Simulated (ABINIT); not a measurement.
# Quasiparticle gap of AlAs (F-43m) in ABINIT, part 2 of 3

Aim: the G0W0 gap of AlAs (F-43m) on LDA, step by step.

ABINIT 10.8.3; LDA and many-body steps on it, plane waves. Known limits of the many-body steps: not at the basis limit; exchange with frozen shells missing; no spin-orbit coupling; coarse k mesh.

So far. Step 2 (Ground state): The gap is indirect, with the least direct gap 0.48 eV higher.

## (3) Bands along the symmetry lines

Level of this step: DFT, LDA, plane waves, norm-conserving pseudopotentials (ABINIT).

Levels along a band path, at the cheap level, show where the edges lie and whether the meshes to come will hold them.

File run.abi:

```
acell 3*1.0 Angstrom
rprim 
  0.000000000000 2.830400000000 2.830400000000
  2.830400000000 0.000000000000 2.830400000000
  2.830400000000 2.830400000000 -0.000000000000
ntypat 2
znucl 13 33
natom 2
typat 1 2
xred 
  0.000000000000 0.000000000000 0.000000000000
  0.250000000000 0.250000000000 0.250000000000
pp_dirpath "pseudos"
pseudos "Al.upf, As.upf"
ecut 34
iscf -2
irdden 1
kptopt 0
nkpt 50
kpt 
  0.00000000 0.00000000 0.00000000
  -0.06250000 -0.06250000 0.00000000
  -0.12500000 -0.12500000 0.00000000
  -0.18750000 -0.18750000 0.00000000
  -0.25000000 -0.25000000 0.00000000
  -0.31250000 -0.31250000 0.00000000
  -0.37500000 -0.37500000 0.00000000
  -0.43750000 -0.43750000 0.00000000
  -0.50000000 -0.50000000 0.00000000
  -0.48437500 -0.48437500 0.03125000
  -0.46875000 -0.46875000 0.06250000
  -0.45312500 -0.45312500 0.09375000
  -0.43750000 -0.43750000 0.12500000
  -0.42187500 -0.42187500 0.15625000
  -0.40625000 -0.40625000 0.18750000
  -0.39062500 -0.39062500 0.21875000
  -0.37500000 -0.37500000 0.25000000
  -0.37500000 0.00000000 0.37500000
  -0.32812500 0.00000000 0.32812500
  -0.28125000 0.00000000 0.28125000
  -0.23437500 0.00000000 0.23437500
  -0.18750000 0.00000000 0.18750000
  -0.14062500 0.00000000 0.14062500
  -0.09375000 0.00000000 0.09375000
  -0.04687500 0.00000000 0.04687500
  0.00000000 0.00000000 0.00000000
  0.00000000 0.00000000 0.06250000
  0.00000000 0.00000000 0.12500000
  0.00000000 0.00000000 0.18750000
  0.00000000 0.00000000 0.25000000
  0.00000000 0.00000000 0.31250000
  0.00000000 0.00000000 0.37500000
  0.00000000 0.00000000 0.43750000
  -0.00000000 -0.00000000 0.50000000
  -0.06250000 -0.03125000 0.46875000
  -0.12500000 -0.06250000 0.43750000
  -0.18750000 -0.09375000 0.40625000
  -0.25000000 -0.12500000 0.37500000
  -0.31250000 -0.15625000 0.34375000
  -0.37500000 -0.18750000 0.31250000
  -0.43750000 -0.21875000 0.28125000
  -0.50000000 -0.25000000 0.25000000
  -0.50000000 -0.28125000 0.21875000
  -0.50000000 -0.31250000 0.18750000
  -0.50000000 -0.34375000 0.15625000
  -0.50000000 -0.37500000 0.12500000
  -0.50000000 -0.40625000 0.09375000
  -0.50000000 -0.43750000 0.06250000
  -0.50000000 -0.46875000 0.03125000
  -0.50000000 -0.50000000 0.00000000
istwfk *1
nband 16
nbdbuf 2
tolwfr 1e-08
nstep 40
prtwf 0
prtvol 0
indata_prefix "in"
outdata_prefix "out"
tmpdata_prefix "tmp"
```

Launch:

```sh
OMP_NUM_THREADS=1 mpirun -n 4 abinit run.abi > log
```

Numbers of over 12 decimals in the logs are rounded to 6 here.

What it wrote:

```text
.Version 10.8.3 of ABINIT. v10.8.2 released Aug 2026.

 Symmetries : space group F-4 3 m (#216); Bravais cF (face-center cubic)
[... echo of the input left out ...]
== DATASET  1 ==================================================================
-   mpi_nproc: 4, omp_nthreads: 1 (-1 if OMP is not activated)

--- !DatasetInfo
iteration_state: {dtset: 1, }
dimensions: {natom: 2, nkpt: 50, mband: 16, nsppol: 1, nspinor: 1, nspden: 1, mpw: 2922, }
cutoff_energies: {ecut:  34.0, pawecutdg:  -1.0, }
electrons: {nelect:   1.80000000E+01, charge:   0.00000000E+00, occopt:   1.00000000E+00, tsmear:   1.00000000E-02, }

 Real(R)+Recip(G) space primitive vectors, cartesian coordinates (Bohr,Bohr^-1):
 R(1)=  0.0000000  5.3486808  5.3486808  G(1)= -0.0934810  0.0934810  0.0934810
 R(2)=  5.3486808  0.0000000  5.3486808  G(2)=  0.0934810 -0.0934810  0.0934810
 R(3)=  5.3486808  5.3486808  0.0000000  G(3)=  0.0934810  0.0934810 -0.0934810
 Unit cell volume ucvol=  3.0603426E+02 bohr^3
 Angles (23,13,12)=  6.00000000E+01  6.00000000E+01  6.00000000E+01 degrees

 getcut: wavevector=  0.0000  0.0000  0.0000  ngfft=  40  40  40
         ecut(hartree)=     34.000   => boxcut(ratio)=   2.01462

--- Pseudopotential description ------------------------------------------------
- Al Generated using ONCVPSP code by D. R. Hamann
- 13.00000   3.00000  180309                  znucl, zion, pspdat
12 -1012 2 -1 1854                            pspcod,pspxc,lmax,lloc,mmax
     nproj     2     2     2
  pspatm : epsatm=    0.57439143
         --- l  ekb(1:nproj) -->
             0    5.725870    0.726131
             1    6.190420    0.914022
             2   -4.229503   -0.925599
 pspatm: atomic psp has been read  and splines computed

- As Generated using ONCVPSP code by D. R. Hamann
- 33.00000  15.00000  180309                  znucl, zion, pspdat
12 -1012 2 -1 1326                            pspcod,pspxc,lmax,lloc,mmax
     nproj     2     2     2
  pspatm : epsatm=   28.05037194
         --- l  ekb(1:nproj) -->
[...]
pspatm: atomic psp has been read  and splines computed

--------------------------------------------------------------------------------

================================================================================
 prteigrs : about to open file out_EIG
 Non-SCF case, kpt    1 (  0.00000  0.00000  0.00000), residuals and eigenvalues=
  3.22E-09  6.04E-09  8.55E-09  3.09E-09  7.31E-09  4.17E-09  3.65E-09  5.68E-09
  8.54E-09  5.61E-09  1.56E-09  4.35E-09  8.80E-09  4.19E-09  6.04E-09  8.06E-08
 -1.1354E+00 -1.1354E+00 -1.1354E+00 -1.1350E+00 -1.1350E+00 -3.0167E-01
  1.3630E-01  1.3630E-01  1.3630E-01  2.0372E-01  2.9299E-01  2.9299E-01
  2.9299E-01  4.5370E-01  4.7043E-01  4.7043E-01
 Non-SCF case, kpt    2 ( -0.06250 -0.06250  0.00000), residuals and eigenvalues=
  5.43E-09  1.70E-09  2.46E-09  3.48E-09  9.03E-09  8.42E-09  5.98E-09  2.49E-09
[...]
-1.1353E+00 -1.1352E+00 -1.1352E+00 -1.1349E+00 -1.1348E+00 -2.9978E-01
[...]
3.0116E-01  4.4600E-01  4.6555E-01  4.7299E-01
 Non-SCF case, kpt    3 ( -0.12500 -0.12500  0.00000), residuals and eigenvalues=
[...]
3.2256E-01  4.0723E-01  4.8063E-01  4.9496E-01
[...]
Non-SCF case, kpt   49 ( -0.50000 -0.46875  0.03125), residuals and eigenvalues=
[...]
Non-SCF case, kpt   50 ( -0.50000 -0.50000  0.00000), residuals and eigenvalues=
[...]
-1.1355E+00 -1.1355E+00 -1.1354E+00 -1.1350E+00 -1.1349E+00 -2.3025E-01
 -6.3729E-02  5.6456E-02  5.6456E-02  1.8594E-01  2.1763E-01  5.1103E-01
[...]
--- !ResultsGS
iteration_state: {dtset: 1, }
comment   : Summary of ground state results
lattice_vectors:
- [  0.0000000,   5.3486808,   5.3486808, ]
- [  5.3486808,   0.0000000,   5.3486808, ]
- [  5.3486808,   5.3486808,  -0.0000000, ]
lattice_lengths: [   7.56418,    7.56418,    7.56418, ]
lattice_angles: [ 60.000,  60.000,  60.000, ] # degrees, (23, 13, 12)
lattice_volume:   3.0603426E+02
convergence: {deltae:  0.000E+00, res2:  0.000E+00, residm:  9.986E-09, diffor:  0.000E+00, }
etotal    :  -1.08364152E+02
entropy   :   0.00000000E+00
fermie    :   1.36295806E-01
cartesian_stress_tensor: null
pressure_GPa: null
xred      :
- [  0.0000E+00,   0.0000E+00,   0.0000E+00, Al]
- [  2.5000E-01,   2.5000E-01,   2.5000E-01, As]
cartesian_forces: null
force_length_stats: {min: null, max: null, mean: null, }

 Integrated electronic density in atomic spheres:
 ------------------------------------------------
 Atom  Sphere_radius  Integrated_density
[...]
================================================================================

 ----iterations are completed or convergence reached----

 Mean square residual over all n,k,spin=   52.727E-10; max=  99.863E-10
 reduced coordinates (array xred) for    2 atoms
       0.000000000000      0.000000000000      0.000000000000
       0.250000000000      0.250000000000      0.250000000000

 cartesian coordinates (angstrom) at end:
    1      0.000000     0.000000     0.000000
    2      1.415200     1.415200     1.415200
 length scales=  1.889726125908  1.889726125908  1.889726125908 bohr
              =  1.000000000000  1.000000000000  1.000000000000 angstroms
 prteigrs : about to open file out_EIG
 Eigenvalues (hartree) for nkpt=  50  k points:
 kpt#   1, nband= 16, wtk=  1.00000, kpt=  0.0000  0.0000  0.0000 (reduced coord)
[...]
kpt#   2, nband= 16, wtk=  1.00000, kpt= -0.0625 -0.0625  0.0000 (reduced coord)
[...]
kpt#   3, nband= 16, wtk=  1.00000, kpt= -0.1250 -0.1250  0.0000 (reduced coord)
[...]
kpt#  49, nband= 16, wtk=  1.00000, kpt= -0.5000 -0.4687  0.0313 (reduced coord)
[...]
kpt#  50, nband= 16, wtk=  1.00000, kpt= -0.5000 -0.5000  0.0000 (reduced coord)
  -1.13550   -1.13550   -1.13537   -1.13503   -1.13487   -0.23025   -0.06373    0.05646
   0.05646    0.18594    0.21763    0.51103    0.51103    0.56045    0.60131    0.60369

== END DATASET(S) ==============================================================
================================================================================

 -outvars: echo values of variables after computation  --------
            nband          16
             nkpt          50
          spgroup         216
 [... the other variables as echoed above ...]

 Calculation completed.
```

It took 19 s on 4 MPI ranks of Arm Neoverse N1, shared host; peak memory 0.28 GiB; 77 s of CPU time.

Numbers from this step:

```yaml
gap: 1.351 eV
k_of_the_valence_top: 0, 0, 0
k_of_the_conduction_bottom: -0.5, -0.5, 0
least_direct_gap: 1.835 eV
```

The gap is 1.351 eV, as in the run before at this level.

Electronic bands along the path, in eV, zero at the top of the highest filled band:

| point | band 6 | band 7 | band 8 | band 9 | band 10 | band 11 | band 12 | band 13 |
| --- | --- | --- | --- | --- | --- | --- | --- | --- |
| Γ | -11.92 | 0.00 | 0.00 | 0.00 | 1.83 | 4.26 | 4.26 | 4.26 |
| X | -9.97 | -5.44 | -2.17 | -2.17 | 1.35 | 2.21 | 10.20 | 10.20 |
| U | -10.00 | -5.19 | -3.43 | -1.80 | 2.16 | 4.90 | 8.12 | 8.20 |
| jump to K | -10.00 | -5.19 | -3.43 | -1.80 | 2.16 | 4.90 | 8.12 | 8.20 |
| Γ | -11.92 | 0.00 | 0.00 | 0.00 | 1.83 | 4.26 | 4.26 | 4.26 |
| L | -10.51 | -5.59 | -0.82 | -0.82 | 2.01 | 4.66 | 4.66 | 7.60 |
| W | -9.94 | -5.10 | -3.19 | -2.84 | 4.26 | 5.57 | 5.62 | 6.00 |
| X | -9.97 | -5.44 | -2.17 | -2.17 | 1.35 | 2.21 | 10.20 | 10.20 |

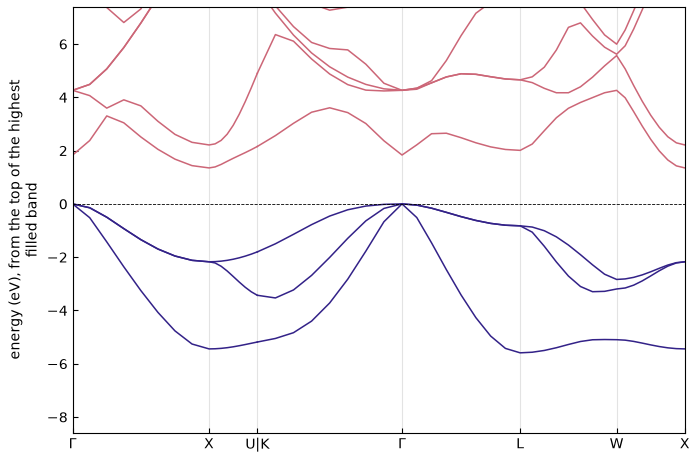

Electronic bands along the path; lines of filled and empty bands in two colours.

## (4) Empty states on the mesh, 4×4×4 mesh, 31 bands

The sums over transitions need many empty states on a uniform mesh; this step solves for them.

File run.abi:

```
acell 3*1.0 Angstrom
rprim 
  0.000000000000 2.830400000000 2.830400000000
  2.830400000000 0.000000000000 2.830400000000
  2.830400000000 2.830400000000 -0.000000000000
ntypat 2
znucl 13 33
natom 2
typat 1 2
xred 
  0.000000000000 0.000000000000 0.000000000000
  0.250000000000 0.250000000000 0.250000000000
pp_dirpath "pseudos"
pseudos "Al.upf, As.upf"
ecut 34
ngkpt 4 4 4
nshiftk 1
shiftk 0 0 0
kptopt 1
chksymbreak 0
iscf -2
irdden 1
istwfk *1
nband 31
nbdbuf 4
tolwfr 1e-09
nstep 60
prtvol 0
indata_prefix "in"
outdata_prefix "out"
tmpdata_prefix "tmp"
```

What it wrote:

```text
.Version 10.8.3 of ABINIT. v10.8.2 released Aug 2026.

 Symmetries : space group F-4 3 m (#216); Bravais cF (face-center cubic)
[... echo of the input left out ...]
== DATASET  1 ==================================================================
-   mpi_nproc: 4, omp_nthreads: 1 (-1 if OMP is not activated)

--- !DatasetInfo
iteration_state: {dtset: 1, }
dimensions: {natom: 2, nkpt: 8, mband: 31, nsppol: 1, nspinor: 1, nspden: 1, mpw: 2914, }
cutoff_energies: {ecut:  34.0, pawecutdg:  -1.0, }
electrons: {nelect:   1.80000000E+01, charge:   0.00000000E+00, occopt:   1.00000000E+00, tsmear:   1.00000000E-02, }

 Real(R)+Recip(G) space primitive vectors, cartesian coordinates (Bohr,Bohr^-1):
 R(1)=  0.0000000  5.3486808  5.3486808  G(1)= -0.0934810  0.0934810  0.0934810
 R(2)=  5.3486808  0.0000000  5.3486808  G(2)=  0.0934810 -0.0934810  0.0934810
 R(3)=  5.3486808  5.3486808  0.0000000  G(3)=  0.0934810  0.0934810 -0.0934810
 Unit cell volume ucvol=  3.0603426E+02 bohr^3
 Angles (23,13,12)=  6.00000000E+01  6.00000000E+01  6.00000000E+01 degrees

 getcut: wavevector=  0.0000  0.0000  0.0000  ngfft=  40  40  40
         ecut(hartree)=     34.000   => boxcut(ratio)=   2.01462

--- Pseudopotential description ------------------------------------------------
- Al Generated using ONCVPSP code by D. R. Hamann
- 13.00000   3.00000  180309                  znucl, zion, pspdat
12 -1012 2 -1 1854                            pspcod,pspxc,lmax,lloc,mmax
     nproj     2     2     2
  pspatm : epsatm=    0.57439143
         --- l  ekb(1:nproj) -->
             0    5.725870    0.726131
             1    6.190420    0.914022
             2   -4.229503   -0.925599
 pspatm: atomic psp has been read  and splines computed

- As Generated using ONCVPSP code by D. R. Hamann
- 33.00000  15.00000  180309                  znucl, zion, pspdat
12 -1012 2 -1 1326                            pspcod,pspxc,lmax,lloc,mmax
     nproj     2     2     2
  pspatm : epsatm=   28.05037194
         --- l  ekb(1:nproj) -->
[...]
pspatm: atomic psp has been read  and splines computed

--------------------------------------------------------------------------------

================================================================================
 prteigrs : about to open file out_EIG
 Non-SCF case, kpt    1 (  0.00000  0.00000  0.00000), residuals and eigenvalues=
  2.87E-10  3.47E-10  4.07E-10  4.70E-10  9.49E-10  1.86E-10  1.90E-10  2.99E-10
  5.80E-10  9.38E-10  1.64E-10  4.75E-10  9.48E-10  5.98E-10  2.87E-10  5.37E-10
  1.72E-10  3.92E-10  8.33E-10  4.93E-10  1.55E-10  4.28E-10  5.32E-10  4.91E-10
  6.63E-10  3.58E-10  7.95E-10  5.96E-10  8.85E-10  3.81E-10  4.46E-10
 -1.1354E+00 -1.1354E+00 -1.1354E+00 -1.1350E+00 -1.1350E+00 -3.0167E-01
  1.3630E-01  1.3630E-01  1.3630E-01  2.0372E-01  2.9299E-01  2.9299E-01
  2.9299E-01  4.5370E-01  4.7043E-01  4.7043E-01  5.5365E-01  5.5365E-01
  5.5365E-01  6.7473E-01  1.0027E+00  1.0027E+00  1.0027E+00  1.0785E+00
  1.0785E+00  1.0848E+00  1.0848E+00  1.0848E+00  1.1518E+00  1.1518E+00
  1.1518E+00
 prteigrs : prtvol=0 or 1, do not print more k-points.

--- !ResultsGS
iteration_state: {dtset: 1, }
comment   : Summary of ground state results
lattice_vectors:
- [  0.0000000,   5.3486808,   5.3486808, ]
- [  5.3486808,   0.0000000,   5.3486808, ]
- [  5.3486808,   5.3486808,  -0.0000000, ]
lattice_lengths: [   7.56418,    7.56418,    7.56418, ]
lattice_angles: [ 60.000,  60.000,  60.000, ] # degrees, (23, 13, 12)
lattice_volume:   3.0603426E+02
convergence: {deltae:  0.000E+00, res2:  0.000E+00, residm:  9.821E-10, diffor:  0.000E+00, }
etotal    :  -1.08364152E+02
entropy   :   0.00000000E+00
fermie    :   1.36295806E-01
cartesian_stress_tensor: null
pressure_GPa: null
xred      :
- [  0.0000E+00,   0.0000E+00,   0.0000E+00, Al]
- [  2.5000E-01,   2.5000E-01,   2.5000E-01, As]
cartesian_forces: null
force_length_stats: {min: null, max: null, mean: null, }

 Integrated electronic density in atomic spheres:
 ------------------------------------------------
 Atom  Sphere_radius  Integrated_density
[...]
================================================================================

 ----iterations are completed or convergence reached----

 Mean square residual over all n,k,spin=   50.046E-11; max=  98.208E-11
 reduced coordinates (array xred) for    2 atoms
       0.000000000000      0.000000000000      0.000000000000
       0.250000000000      0.250000000000      0.250000000000

 cartesian coordinates (angstrom) at end:
    1      0.000000     0.000000     0.000000
    2      1.415200     1.415200     1.415200
 length scales=  1.889726125908  1.889726125908  1.889726125908 bohr
              =  1.000000000000  1.000000000000  1.000000000000 angstroms
 prteigrs : about to open file out_EIG
 Eigenvalues (hartree) for nkpt=   8  k points:
 kpt#   1, nband= 31, wtk=  0.01563, kpt=  0.0000  0.0000  0.0000 (reduced coord)
  -1.13540   -1.13540   -1.13540   -1.13497   -1.13497   -0.30167    0.13630    0.13630
   0.13630    0.20372    0.29299    0.29299    0.29299    0.45370    0.47043    0.47043
   0.55365    0.55365    0.55365    0.67473    1.00268    1.00268    1.00268    1.07847
   1.07847    1.08481    1.08481    1.08481    1.15177    1.15177    1.15177
 prteigrs : prtvol=0 or 1, do not print more k-points.

== END DATASET(S) ==============================================================
================================================================================

 -outvars: echo values of variables after computation  --------
            nband          31
             nkpt           8
          spgroup         216
 [... the other variables as echoed above ...]

 Calculation completed.
```

Elapsed: 8.6 s, on 4 MPI ranks; peak memory 0.25 GiB.

This step gave:

| Property | Result |
| --- | --- |
| gap | 1.351 eV |
| k of the valence top | 0, 0, 0 |
| k of the conduction bottom | 0.5, 0.5, 0 |
| least direct gap | 1.835 eV |
| k points computed | 8 |
| lowest point of the top converged band, above the valence top | 21.50 eV |

On this mesh the gap is 1.351 eV.

## (5) Screening, 4×4×4 mesh, 27 bands, screening to 87.1 eV

The RPA dielectric matrix is built and inverted for each q.

This step: RPA screening on LDA, plane waves, norm-conserving pseudopotentials.

Changes to run.abi since step 4:

```diff
@@ -20,10 +20,11 @@
 chksymbreak 0
-iscf -2
-irdden 1
 istwfk *1
-nband 31
-nbdbuf 4
-tolwfr 1e-09
-nstep 60
-prtvol 0
+occopt 1
+irdwfk 1
+optdriver 3
+nband 27
+ecuteps 3.2
+inclvkb 2
+awtr 1
+symchi 1
 indata_prefix "in"
```

What it wrote:

```text
.Version 10.8.3 of ABINIT. v10.8.2 released Aug 2026.

 Symmetries : space group F-4 3 m (#216); Bravais cF (face-center cubic)
[... echo of the input left out ...]
== DATASET  1 ==================================================================
-   mpi_nproc: 4, omp_nthreads: 1 (-1 if OMP is not activated)

--- !DatasetInfo
iteration_state: {dtset: 1, }
dimensions: {natom: 2, nkpt: 8, mband: 27, nsppol: 1, nspinor: 1, nspden: 1, mpw: 2914, }
cutoff_energies: {ecut:  34.0, pawecutdg:  -1.0, }
electrons: {nelect:   1.80000000E+01, charge:   0.00000000E+00, occopt:   1.00000000E+00, tsmear:   1.00000000E-02, }

 SCREENING: Calculation of the susceptibility and dielectric matrices

 Based on a program developped by R.W. Godby, V. Olevano, G. Onida, and L. Reining.
 Incorporated in ABINIT by V. Olevano, G.-M. Rignanese, and M. Torrent.
.Using double precision arithmetic ; gwpc =  8

[... cell and pseudopotentials left out ...]
--------------------------------------------------------------------------------

 ==== K-mesh for the wavefunctions ====
 Number of points in the irreducible wedge :     8
[... list of points left out ...]
 Together with 24 symmetry operations and time-reversal symmetry
 yields    64 points in the full Brillouin Zone.

 ==== Q-mesh for the screening function ====
 Number of points in the irreducible wedge :     8
[... list of points left out ...]
 Together with 24 symmetry operations and time-reversal symmetry
 yields    64 points in the full Brillouin Zone.

 setmesh: FFT mesh size selected  =    25x   25x   25
          total number of points  =        15625

 vcoul_init : cutoff-mode = AUXILIARY_FUNCTION
 q-points for optical limit:   1
     1)      0.000010    0.000020    0.000030

- screening: taking advantage of time-reversal symmetry
- Maximum band index for partially occupied states nbvw = 9
- Remaining bands to be divided among processors   nbcw = 18
- Number of bands treated by each node ~4

 Number of electrons calculated from density =   18.0000; Expected =   18.0000
 average of density, n =  0.058817
 r_s =    1.5952
 omega_plasma =   23.3941 [eV]

 calculating chi0 at frequencies [eV] :
  1    0.000000E+00    0.000000E+00
  2    0.000000E+00    2.339413E+01

--------------------------------------------------------------------------------
  q-point number  1        q = ( 0.000000, 0.000000, 0.000000) [r.l.u.]
--------------------------------------------------------------------------------
[... chi0 elements left out ...]
 For q-point:  0.000010 0.000020 0.000030
  dielectric constant =  15.7441
  dielectric constant without local fields =  17.6667

  Average fulfillment of the sum rule on Im[epsilon] for q-point    1 :     26.98  [%]
[... wings left out ...]
  q-point number  2        q = ( 0.250000, 0.000000, 0.000000) [r.l.u.]
--------------------------------------------------------------------------------
[... chi0 elements left out ...]
  Average fulfillment of the sum rule on Im[epsilon] for q-point    2 :     42.87  [%]

 [... 6 further q-points ...]
```

Wall time 7.3 s (4 MPI ranks); peak memory 0.41 GiB; 29 s of CPU time.

Numbers from this step:

| Item | Value |
| --- | --- |
| ε∞ with local fields, on this mesh, along the program's q direction | 15.74 |
| the same without local fields | 17.67 |
| plasma frequency | 23.39 eV |
| plane waves in the screening matrix | 65 |

Local fields lower ε∞ by 11 %. On a Γ-centred mesh this coarse the value itself is usually too large, while a short band sum pulls it down.

(Continued in part 3 of 3.)

[Paths, hosts, dates, memory and timing lines, banners, echoed tables and standing remarks are left out of the program output.]

[Logs are printed without paths, hosts, clocks, repeated set-up lines and the standing remarks that a program may print on its own settings, such as how far it seeks lower states.]

[Runs of the session that timed out or met a known fault of the program may be left out.]

[Hosts, paths, dates, database ids (printed as entryN), source tags and the programs' standing remarks are cut or masked in the printed files.]

[G0W0 gaps are taken among the corrected bands and points alone; a level outside them can change the order at an edge.]

[Where the unnamed code stands beside ABINIT at settings called matched, ABINIT's density can come from a denser mesh and the files from another edition; pairs whose starting gaps differed by over 0.03 eV were left out, so agreement reads better than it is.]
